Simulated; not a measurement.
# Th vacancy in ThTi₂O₆: how the atoms around it move

A Th vacancy in ThTi₂O₆, a crystal with space group C2/m: neutral, in a supercell of 35 atoms. The atoms were relaxed with PBEsol.

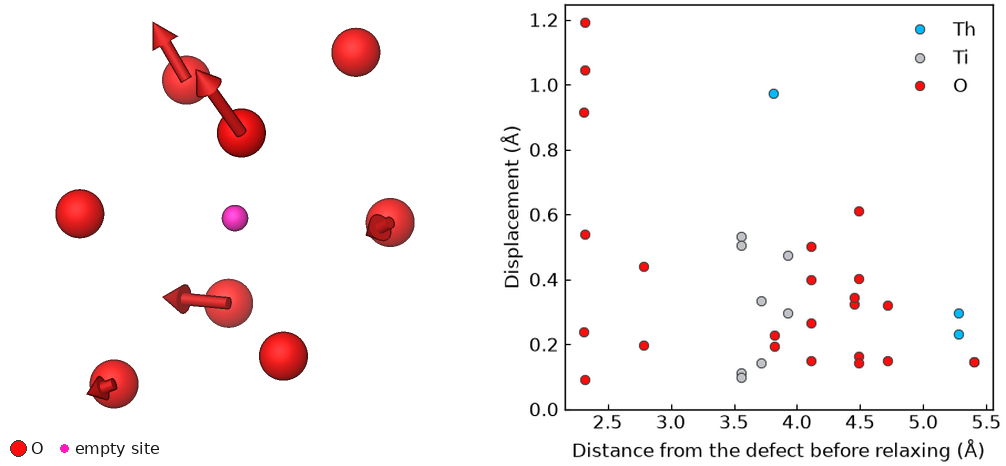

Left: the surroundings of the defect before relaxing, with arrows that show the displacements. Right: how far each atom moves.

The nearest neighbours of the empty site are six O. Some of them move toward it and others away: O from 2.31–2.32 Å to 2.12–3.29 Å. Two O and one Ti from farther out come as near as that, 2.66–3.14 Å away. The largest displacement is 1.19 Å; beyond 3.8 Å, half the shortest distance between a defect and its periodic image, no atom moves by more than 0.62 Å.

Measured cost: 4.1 min on 4 threads of Arm Neoverse V1, shared host (relaxation of atoms, PBEsol, Th3Ti8O24, 35 atoms, k-mesh 1×1×1, cutoff 420 eV).
